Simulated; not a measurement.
**C₂H₂Cl₃F₃GeO: a spread of methods and bases**

How do the results and run time of C₂H₂Cl₃F₃GeO respond when the settings are drawn wide?

Program: an electronic-structure code, Gaussian basis. Level of theory: the settings change from run to run. These are calculated values, not measurements.

## 1. The relaxed structure

An earlier PBE0-D4 in a triple-zeta def2 set relaxation fixed the geometry.

SMILES `FC(F)(F)C[O][Ge]([Cl])([Cl])[Cl]`, 12 atoms, charge 0, spin multiplicity 1.

Atoms are counted from 1 here; the program's logs count them from 0.

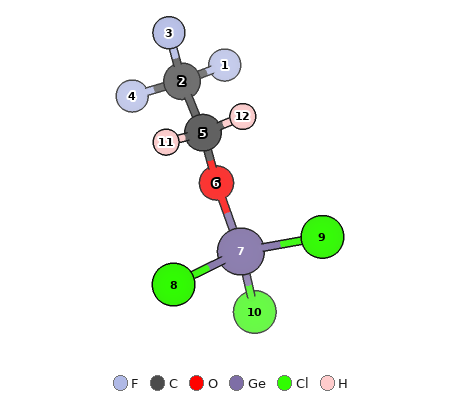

The geometry (fluorine light blue, carbon dark grey, oxygen red, germanium purple, chlorine green, hydrogen pink); atoms are numbered from 1 in the order of the file.

## 2. revPBE0/def2-mTZVP

Set apart from the defaults: unrestricted orbitals, D3(BJ) with three-body dispersion, high accuracy.

in.yaml reads:

```yaml
crystal:
  periodic: [false, false, false]
  atoms:
    - {symbol: F, position_ang: [-0.465272, -1.140842, -2.285004]}
    - {symbol: C, position_ang: [-0.756604, -1.486453, -1.031623]}
    - {symbol: F, position_ang: [-2.019177, -1.932871, -1.009303]}
    - {symbol: F, position_ang: [0.042285, -2.496686, -0.690114]}
    - {symbol: C, position_ang: [-0.628893, -0.317400, -0.078196]}
    - {symbol: O, position_ang: [0.698612, 0.135490, -0.118128]}
    - {symbol: Ge, position_ang: [1.216977, 1.467783, 0.891931]}
    - {symbol: Cl, position_ang: [0.904446, 0.978989, 2.932690]}
    - {symbol: Cl, position_ang: [0.082499, 3.199494, 0.427830]}
    - {symbol: Cl, position_ang: [3.257691, 1.760101, 0.480730]}
    - {symbol: H, position_ang: [-0.916817, -0.673374, 0.916864]}
    - {symbol: H, position_ang: [-1.338645, 0.450768, -0.403477]}
basis:
  gaussian: {orbitals: def2-mTZVP}
magnetization: {spin_polarized: true, initial_magnetization: 0}
hamiltonian: {xc: {name: revPBE0}, dispersion: d3bjatm}
accuracy: high
output: {forces: true}
```

Started as:

```bash
$ dft run in.yaml --threads 4 --pin off --events-out ev --progress --plain --max-ram 66560MiB --backend cpu
```

Standard output (excerpt; [...] marks lines left out):

```text
Functional definition: revPBE0
  name "revPBE0"
  cite "Zhang & Yang, Phys. Rev. Lett. 80, 890 (1998) doi:10.1103/PhysRevLett.80.890"
  cite "Adamo & Barone, J. Chem. Phys. 110, 6158 (1999) doi:10.1063/1.478522"
  cite "Perdew, Burke & Ernzerhof, Phys. Rev. Lett. 77, 3865 (1996) doi:10.1103/PhysRevLett.77.3865"
[...]
4428 factors; integrals over basis functions are off by at most 2.5e-7 eV
[...]
mean field -106384.12465908 eV, -3909.5444714718 hartree, gradient 5.5e-8 eV, S^2 0.000000; 0 other end points of the search recorded, 0 dependent functions left out
[...]
reference -106384.12466250 eV, -3909.5444715972 hartree; 66, 66 occupied and 161, 161 virtual orbitals, 4428 factors
Total energy: -106384.91505630 eV, -3909.5735180335 hartree
Atom 0 at    -0.465272    -1.140842    -2.285004 Å, force     0.082676     0.118876    -0.387390 eV/Å
Atom 1 at    -0.756604    -1.486453    -1.031623 Å, force     0.038679     0.131520     0.099728 eV/Å
Atom 2 at    -2.019177    -1.932871    -1.009303 Å, force    -0.386303    -0.122691     0.018516 eV/Å
Atom 3 at     0.042285    -2.496686    -0.690114 Å, force     0.243981    -0.311599     0.119007 eV/Å
Atom 4 at    -0.628893    -0.317400    -0.078196 Å, force    -0.204988     0.090898     0.143251 eV/Å
Atom 5 at     0.698612     0.135490    -0.118128 Å, force     0.180784    -0.049100    -0.103533 eV/Å
Atom 6 at     1.216977     1.467783     0.891931 Å, force    -0.053323    -0.054491    -0.030695 eV/Å
Atom 7 at     0.904446     0.978989     2.932690 Å, force    -0.033026    -0.047704     0.222356 eV/Å
Atom 8 at     0.082499     3.199494     0.427830 Å, force    -0.121512     0.189405    -0.046167 eV/Å
Atom 9 at     3.257691     1.760101     0.480730 Å, force     0.245678     0.039949    -0.045296 eV/Å
Atom 10 at    -0.916817    -0.673374     0.916864 Å, force    -0.002182     0.022520    -0.012981 eV/Å
Atom 11 at    -1.338645     0.450768    -0.403477 Å, force     0.009536    -0.007583     0.023205 eV/Å
Dipole moment:    -0.140497     0.226214     0.237001 e Å
```

Run time: 32 s. Hardware: 4 threads of AMD EPYC 7R13, shared host; peak memory 2.5 GiB.

Largest force 0.414 eV/Å, dipole 1.71 D, ⟨S²⟩ 0.000.

## 3. B3LYP/ANO-RCC-VTZP

Options: charge +1, multiplicity 2, coordinates scaled by 1.25.

in.yaml reads:

```yaml
crystal:
  periodic: [false, false, false]
  atoms:
    - {symbol: F, position_ang: [-0.581590, -1.426052, -2.856255]}
    - {symbol: C, position_ang: [-0.945755, -1.858067, -1.289528]}
    - {symbol: F, position_ang: [-2.523972, -2.416088, -1.261629]}
    - {symbol: F, position_ang: [0.052857, -3.120857, -0.862643]}
    - {symbol: C, position_ang: [-0.786116, -0.396750, -0.097746]}
    - {symbol: O, position_ang: [0.873265, 0.169362, -0.147660]}
    - {symbol: Ge, position_ang: [1.521222, 1.834729, 1.114914]}
    - {symbol: Cl, position_ang: [1.130557, 1.223736, 3.665862]}
    - {symbol: Cl, position_ang: [0.103123, 3.999367, 0.534787]}
    - {symbol: Cl, position_ang: [4.072113, 2.200127, 0.600913]}
    - {symbol: H, position_ang: [-1.146021, -0.841717, 1.146080]}
    - {symbol: H, position_ang: [-1.673306, 0.563460, -0.504347]}
basis:
  gaussian: {orbitals: ANO-RCC-VTZP}
total_charge: 1
magnetization: {spin_polarized: true, initial_magnetization: 1}
hamiltonian: {xc: {name: B3LYP}}
output: {forces: true}
```

Started as:

```bash
$ dft run in.yaml --threads 4 --pin off --events-out ev --progress --plain --max-ram 66560MiB --backend cuda --devices 0, --max-vram 37GiB
```

Standard output (excerpt; [...] marks lines left out):

```text
Functional definition: B3LYP
  name "B3LYP"
  cite "Stephens, Devlin, Chabalowski & Frisch, J. Phys. Chem. 98, 11623 (1994) doi:10.1021/j100096a001"
  cite "Becke, Phys. Rev. A 38, 3098 (1988) doi:10.1103/PhysRevA.38.3098"
  cite "Lee, Yang & Parr, Phys. Rev. B 37, 785 (1988) doi:10.1103/PhysRevB.37.785"
  cite "Vosko, Wilk & Nusair, Can. J. Phys. 58, 1200 (1980) doi:10.1139/p80-159"
[...]
2938 factors; their error is unknown
[...]
mean field -107100.25395204 eV, -3935.8617375781 hartree, gradient 2.5e-6 eV, S^2 0.856333; 20 other end points of the search recorded, 0 dependent functions left out
[...]
reference -107100.25440702 eV, -3935.8617542981 hartree; 66, 65 occupied and 287, 288 virtual orbitals, 2938 factors
Total energy: -107100.25440702 eV, -3935.8617542981 hartree
Relativity: scalar
[...]
Atom 2 at    -2.523972    -2.416088    -1.261629 Å, force     5.889247     2.189396    -0.012054 eV/Å
Atom 3 at     0.052857    -3.120857    -0.862643 Å, force    -3.780580     4.799380    -1.584921 eV/Å
Atom 4 at    -0.786116    -0.396750    -0.097746 Å, force    -1.671179    -0.536596     0.097788 eV/Å
Atom 5 at     0.873265     0.169362    -0.147660 Å, force    -3.734484    -0.571974     0.733740 eV/Å
Atom 6 at     1.521222     1.834729     1.114914 Å, force     0.715472     1.499561     1.090505 eV/Å
Atom 7 at     1.130557     1.223736     3.665862 Å, force     0.318923     0.447418    -2.681826 eV/Å
Atom 8 at     0.103123     3.999367     0.534787 Å, force     1.350774    -2.338494     0.460002 eV/Å
Atom 9 at     4.072113     2.200127     0.600913 Å, force    -2.679412    -0.502268     0.435246 eV/Å
Atom 10 at    -1.146021    -0.841717     1.146080 Å, force     1.643544     1.414707    -3.915743 eV/Å
Atom 11 at    -1.673306     0.563460    -0.504347 Å, force     3.250930    -2.863665     1.108626 eV/Å
Dipole moment:    -0.305490     0.515714     0.526804 e Å
```

It took 55 s on 1 × H100 (card shared with other runs) with 4 threads of AMD EPYC 7R13, shared host; peak host memory 1.6 GiB.

Largest force 6.314 eV/Å, ⟨S²⟩ 0.856. The spin excess of 0.11 shows a contaminated determinant.

## 4. rPW86-PBE/x2c-TZVPPall

Set apart from the defaults: charge +1, multiplicity 2, atoms shaken by 0.15 Å, density fitting with cc-pVTZ-jkfit, D4 dispersion, the search for lower states set to light.

in.yaml reads:

```yaml
crystal:
  periodic: [false, false, false]
  atoms:
    - {symbol: F, position_ang: [-0.290390, -1.099964, -2.328732]}
    - {symbol: C, position_ang: [-0.879034, -1.433428, -1.067580]}
    - {symbol: F, position_ang: [-1.823873, -1.817616, -1.040204]}
    - {symbol: F, position_ang: [-0.122555, -2.226913, -0.537959]}
    - {symbol: C, position_ang: [-0.644478, 0.043983, 0.069947]}
    - {symbol: O, position_ang: [0.749452, -0.123856, -0.027466]}
    - {symbol: Ge, position_ang: [1.125178, 1.385782, 0.821387]}
    - {symbol: Cl, position_ang: [1.260722, 0.860349, 2.898935]}
    - {symbol: Cl, position_ang: [-0.056127, 3.046534, 0.538637]}
    - {symbol: Cl, position_ang: [3.365849, 1.455579, 0.470782]}
    - {symbol: H, position_ang: [-0.850249, -0.791957, 1.012027]}
    - {symbol: H, position_ang: [-1.331749, 0.653688, -0.336659]}
basis:
  gaussian: {orbitals: x2c-TZVPPall, fitting: {mean_field: cc-pVTZ-jkfit}}
total_charge: 1
magnetization: {spin_polarized: true, initial_magnetization: 1}
hamiltonian: {xc: {name: rPW86-PBE}, dispersion: d4}
scf: {lower_state_search: light}
output: {forces: true}
```

Same command.

Standard output (excerpt; [...] marks lines left out):

```text
Functional definition: rPW86-PBE
  name "rPW86-PBE"
  cite "Murray, Lee & Langreth, J. Chem. Theory Comput. 5, 2754 (2009) doi:10.1021/ct900365q"
  cite "Perdew, Burke & Ernzerhof, Phys. Rev. Lett. 77, 3865 (1996) doi:10.1103/PhysRevLett.77.3865"
  parent pbe
[...]
1104 factors; integrals over basis functions are off by at most 1.4e0 eV
[...]
mean field -107179.66908005 eV, -3938.7801897029 hartree, gradient 3.9e-6 eV, S^2 0.751733; 8 other end points of the search recorded, 0 dependent functions left out
[...]
reference -107179.66919562 eV, -3938.7801939500 hartree; 66, 65 occupied and 322, 323 virtual orbitals, 1104 factors
Total energy: -107180.14573004 eV, -3938.7977062670 hartree
Relativity: scalar
Atom 0 at    -0.290390    -1.099964    -2.328732 Å, force    -1.176394     0.622130     0.835501 eV/Å
Atom 1 at    -0.879034    -1.433428    -1.067580 Å, force    26.861868    13.325789    -3.443414 eV/Å
Atom 2 at    -1.823873    -1.817616    -1.040204 Å, force   -33.897240   -10.177619    -1.167360 eV/Å
Atom 3 at    -0.122555    -2.226913    -0.537959 Å, force     7.441819    -5.021958     3.649299 eV/Å
Atom 4 at    -0.644478     0.043983     0.069947 Å, force     2.094157    -9.087850     2.926531 eV/Å
Atom 5 at     0.749452    -0.123856    -0.027466 Å, force    -1.272256     2.025739    -0.756134 eV/Å
Atom 6 at     1.125178     1.385782     0.821387 Å, force     4.477928     0.964321     1.545642 eV/Å
Atom 7 at     1.260722     0.860349     2.898935 Å, force    -0.371457    -0.107277     0.242761 eV/Å
Atom 8 at    -0.056127     3.046534     0.538637 Å, force    -0.659923     1.042201    -0.425620 eV/Å
Atom 9 at     3.365849     1.455579     0.470782 Å, force    -1.055076     0.305202    -0.106670 eV/Å
Atom 10 at    -0.850249    -0.791957     1.012027 Å, force    -0.707514     2.913714    -2.078896 eV/Å
Atom 11 at    -1.331749     0.653688    -0.336659 Å, force    -1.735913     3.195609    -1.221640 eV/Å
Dipole moment:    -1.032950    -0.294866    -0.134408 e Å
```

It took 11 s on 1 × H100 (card shared with other runs) with 4 threads of AMD EPYC 7R13, shared host; peak host memory 1.1 GiB.

Largest force 35.411 eV/Å, ⟨S²⟩ 0.752.

## 5. SVWN5/cc-pVTZ-DK

in.yaml reads:

```yaml
crystal:
  periodic: [false, false, false]
  atoms:
    - {symbol: F, position_ang: [-0.465272, -1.140842, -2.285004]}
    - {symbol: C, position_ang: [-0.756604, -1.486453, -1.031623]}
    - {symbol: F, position_ang: [-2.019177, -1.932871, -1.009303]}
    - {symbol: F, position_ang: [0.042285, -2.496686, -0.690114]}
    - {symbol: C, position_ang: [-0.628893, -0.317400, -0.078196]}
    - {symbol: O, position_ang: [0.698612, 0.135490, -0.118128]}
    - {symbol: Ge, position_ang: [1.216977, 1.467783, 0.891931]}
    - {symbol: Cl, position_ang: [0.904446, 0.978989, 2.932690]}
    - {symbol: Cl, position_ang: [0.082499, 3.199494, 0.427830]}
    - {symbol: Cl, position_ang: [3.257691, 1.760101, 0.480730]}
    - {symbol: H, position_ang: [-0.916817, -0.673374, 0.916864]}
    - {symbol: H, position_ang: [-1.338645, 0.450768, -0.403477]}
basis:
  gaussian: {orbitals: cc-pVTZ-DK}
hamiltonian: {xc: {name: SVWN5}}
```

Launched as before.

Standard output:

```text
Functional definition: SVWN5
  name "SVWN5"
  cite "Dirac, Proc. Camb. Phil. Soc. 26, 376 (1930) doi:10.1017/S0305004100016108"
  cite "Slater, Phys. Rev. 81, 385 (1951) doi:10.1103/PhysRev.81.385"
  cite "Vosko, Wilk & Nusair, Can. J. Phys. 58, 1200 (1980) doi:10.1139/p80-159"
  exchange = slater_x
  correlation = vwn5_c
2262 factors; their error is unknown
mean field evaluation 1: about -106815.8632 eV, gradient 7.2e1 eV
mean field evaluation 2: about -106758.7598 eV, gradient 1.8e2 eV
mean field evaluation 4: about -106824.1078 eV, gradient 1.4e1 eV
mean field evaluation 8: about -106824.3851 eV, gradient 1.7e-1 eV
mean field evaluation 16: about -106824.3014 eV, gradient 8.9e-4 eV
mean field -106824.30136409 eV, -3925.7206670183 hartree, gradient 6.6e-5 eV, S^2 0.000000; 0 other end points of the search recorded, 0 dependent functions left out
reference -106824.30140355 eV, -3925.7206684685 hartree; 66, 66 occupied and 287, 287 virtual orbitals, 2262 factors
Total energy: -106824.30140355 eV, -3925.7206684685 hartree
Relativity: scalar
```

Wall time 2.6 s (1 × H100 (card shared with other runs) with 4 threads of AMD EPYC 7R13, shared host); peak host memory 0.87 GiB.

(Part 1 of 2 ends here.)
